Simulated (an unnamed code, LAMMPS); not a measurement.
# Settings and their price: liquid mixture of tetramethylsilane and H2O at 300 K (130 atoms)

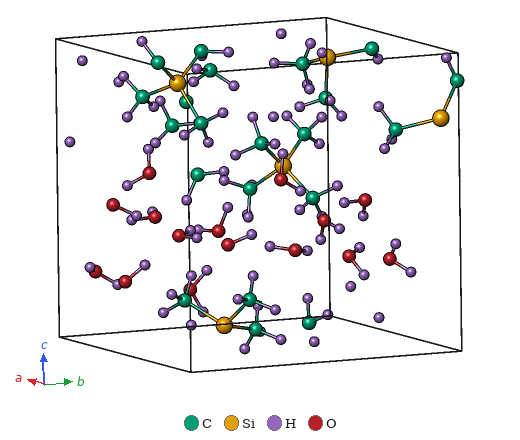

The cell (carbon teal, silicon orange, hydrogen purple, oxygen red). Bonds to atoms that aren't drawn are left out. Some periodic images of atoms are drawn too.

Density of this cell: 0.750 g/cm³. The cell holds 130 atoms: 20 C, 5 Si, 90 H and 15 O. Its edges and angles: a = 11.635 Å, b = 11.635 Å, c = 11.635 Å, α = 90.0°, β = 90.0°, γ = 90.0°. 5 tetramethylsilane, 15 H2O placed at random, at 0.75 g/cm³; overlaps pushed apart, then 10 ps at 450 K with MMFF94 bonds, angles, torsions, charges and radii (Halgren, J. Comput. Chem. 17, 490 (1996)) in harmonic and 12-6 forms; SPC/E water (Berendsen, Grigera and Straatsma, J. Phys. Chem. 91, 6269 (1987)). Snapshot after 20 ps at 300 K and fixed volume.

Geometry: as in the input.

Reference run: Kohn-Sham DFT, PBE+D4, PAW (set soft_2), plane waves (unnamed code), cutoff 420 eV, Γ point, fixed occupations.

| Item | Value |
| --- | --- |
| r.m.s. force component | 0.8454 eV/Å |
| pressure | 1.091 GPa |
| gap (highest filled to lowest empty level) | 4.494 eV |
| SCF cycles | 9 |
| time | 16 s on 4 threads of Arm Neoverse V2, shared host |

**Question.** The same geometry is run again with each of these changes. How far do the results move, and how long does each run take?
- cutoff 250 eV
- own harder PAW set (930 eV)
- spin polarised
- dispersion D3(BJ)+ATM
- functional RPBE+D4
- functional HSE06+D4

Each row is set against the plane-wave reference (Kohn-Sham DFT, PBE+D4, PAW (set soft_2), plane waves; r.m.s. force component 0.845 eV/Å). Energies are set beside the reference only for runs with its functional, potentials and electron count. The program adds a Pulay correction for the finite basis to its stress, so pressure follows the cutoff otherwise than in a code without one. Times are for 4 threads of Arm Neoverse V2, shared host. The reference's time includes grids, which some other runs skip.

```
                        run  Δ force, r.m.s. (meV/Å)  share of r.m.s. force (%)  Δ energy (meV/atom)  Δ pressure (GPa)  Δ gap (eV)  cycles     time  host memory (GiB)
                  reference                        -                          -                    -                 -           -       9     16 s                1.6
              cutoff 250 eV                      119                       14.1                  370             0.184     -0.0896      10    9.6 s               0.87
own harder PAW set (930 eV)                     8.42                      0.996                    -           -0.0337      0.0023      11     50 s                5.1
           spin polarised §                    0.016                     0.0019                    0                 0           0      11     17 s                1.8
      dispersion D3(BJ)+ATM                     2.88                      0.340                    -           -0.0278           0       9     15 s                1.6
         functional RPBE+D4                     37.6                       4.45                    -             0.217       0.051       9     15 s                1.6
        functional HSE06+D4                      230                       27.2                    -             -1.36        1.31      14  2.8 min                3.5
```

§ No starting moments were typed, so this run doesn't test for magnetism.

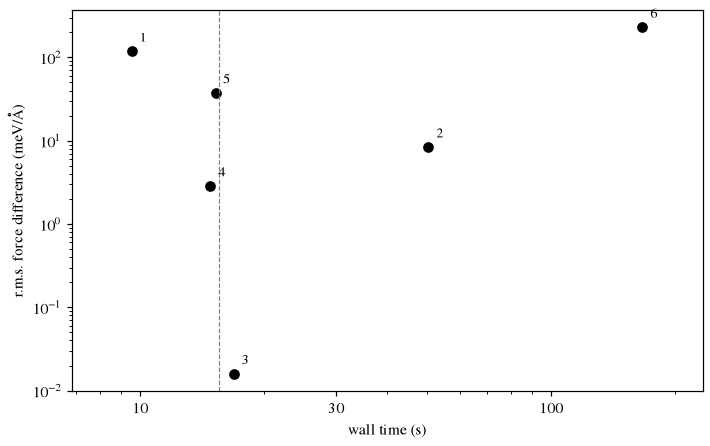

Force difference from the reference against wall time; the dashed line marks the reference's time. Points: 1 cutoff 250 eV; 2 own harder PAW set (930 eV); 3 spin polarised; 4 dispersion D3(BJ)+ATM; 5 functional RPBE+D4; 6 functional HSE06+D4.

Among the changes of functional, dispersion, potentials or spin set against this reference that can be judged, functional HSE06+D4 moves the forces most, by 230 meV/Å r.m.s. (27 %). Left aside here: spin polarised (0.016 meV/Å). The setting cutoff 250 eV changes forces by 119 meV/Å r.m.s. The gap changes by +1.31 eV with HSE06 (besides, the parameters of the dispersion term change with the functional). 

[Logs are printed without paths, hosts, clocks, repeated set-up lines and the standing remarks that a program may print on its own settings, such as how far it seeks lower states.]

[Hosts, paths, dates, database ids (printed as entryN), source tags and the programs' standing remarks are cut or masked in the printed files.]

[The MMFF94 radii named for the starting cell were scaled by 0.96; in molecules described by MMFF94, hydrogen bound to N, O or S took a small fixed 12-6 site in their place.]
